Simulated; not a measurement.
# A sum rule for CsI

CsI (space group Pm3̄m, No. 221); a = 4.567 Å. The run used PBE, for independent particles, on a mesh of 8 × 8 × 8 k-points with the bands interpolated in between, with Gaussian lines of 0.17 eV full width.

By the Kramers–Kronig relation, ε₂ at all energies fixes ε₁ at zero, which with the ions held still is ε∞.

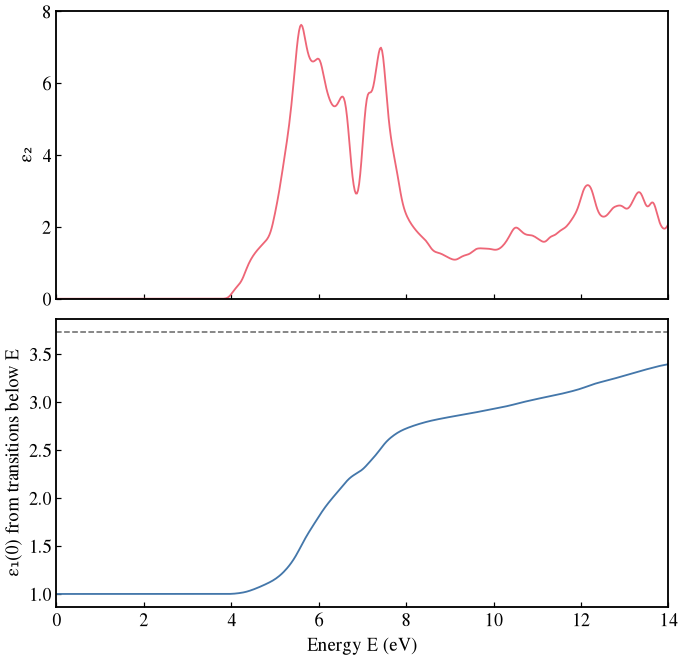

The lower curve adds up the transitions by ε₁(0) = 1 + (2/π) ∫ ε₂(E)/E dE, from zero to the energy on the axis. The dashed line marks where the run's own curve of ε₁ starts, 3.73. Half of what exceeds 1 is reached at 7.1 eV; transitions above 10 eV add 0.80. The integral ends at 3.39; the missing 0.33 belongs to transitions beyond the plot. Weighted with E instead of 1/E, the same integral counts electrons: up to 14 eV it comes to 10.5 electrons for each CsI.

Without local fields ε∞ as a rule comes out larger than with them. Excitons are missing, so measured absorption is stronger near its onset. PBE as a rule gives too small a gap, and with it too large a dielectric constant. Spin–orbit coupling, sizeable for I, isn't included.

Values given without a source come from calculations.

Measured cost: 11 s on 4 threads of Arm Neoverse V1, shared host (SCF, optical response and bands, PBE, CsI, 2 atoms, k-mesh 5×5×5, cutoff 420 eV, dense mesh 8×8×8).
